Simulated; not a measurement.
Consider CsNdS2 (R-3m).

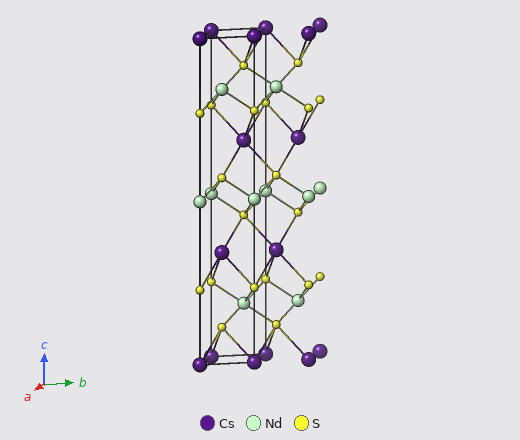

The structure (caesium purple, neodymium light green, sulfur yellow). Bonds to atoms that aren't drawn are left out. 1×2×1 conventional cells are drawn. Some periodic images of atoms are drawn too.

```yaml
crystal:
  lattice:
    - [-6.67978, -3.68724, 3.68724]
    - [-3.68724, -6.67978, 3.68724]
    - [-3.68724, -3.68724, 6.67978]
  atoms:
    - { symbol: Cs, position: [0.00000, 0.00000, 0.00000] }
    - { symbol: Nd, position: [0.50000, 0.50000, 0.50000] }
    - { symbol: S, position: [0.77103, 0.77103, 0.77103] }
    - { symbol: S, position: [0.22897, 0.22897, 0.22897] }
```

The cell and positions are those that the Materials Project relaxed with its own functionals (PBE, PBE+U or r2SCAN), kept fixed. The program's search for lower electronic states was switched off, so nothing shows that the state found is the lowest. Spin-orbit coupling is left out unless a run names it. PAW set soft_2, made with PBE.

A constrained-RPA run (non-magnetic LDA; Nd f, bands v2 to c5, 4×4×4 mesh, medium accuracy) builds 7 functions on bands 0.49 eV wide, with 3.0 electrons in the window. The bare on-site interaction is 24.7 eV and the bare J 0.66 eV.

**Question.** Estimate U, U′ and J.

On the Nd f shell, U = 4.30 eV (17 % of the bare value), U′ = 3.24 eV, J = 0.51 eV.

The parent state is non-magnetic and the interaction static (zero frequency); U depends on the window and the orbitals, so it belongs to this model alone.

The run (SCF and constrained RPA, LDA, CsNdS2, 4 atoms, k-mesh 6×6×6, cutoff 420 eV, screening k-mesh 4×4×4) took 14 min on 4 threads of Arm Neoverse V1, shared host.

[Paths, hosts, dates, memory and timing lines, banners, echoed tables and standing remarks are left out of the program output.]

[Logs are printed without paths, hosts, clocks, repeated set-up lines and the standing remarks that a program may print on its own settings, such as how far it seeks lower states.]

[Runs of the session that timed out or met a known fault of the program may be left out.]

[Hosts, paths, dates, database ids (printed as entryN), source tags and the programs' standing remarks are cut or masked in the printed files.]
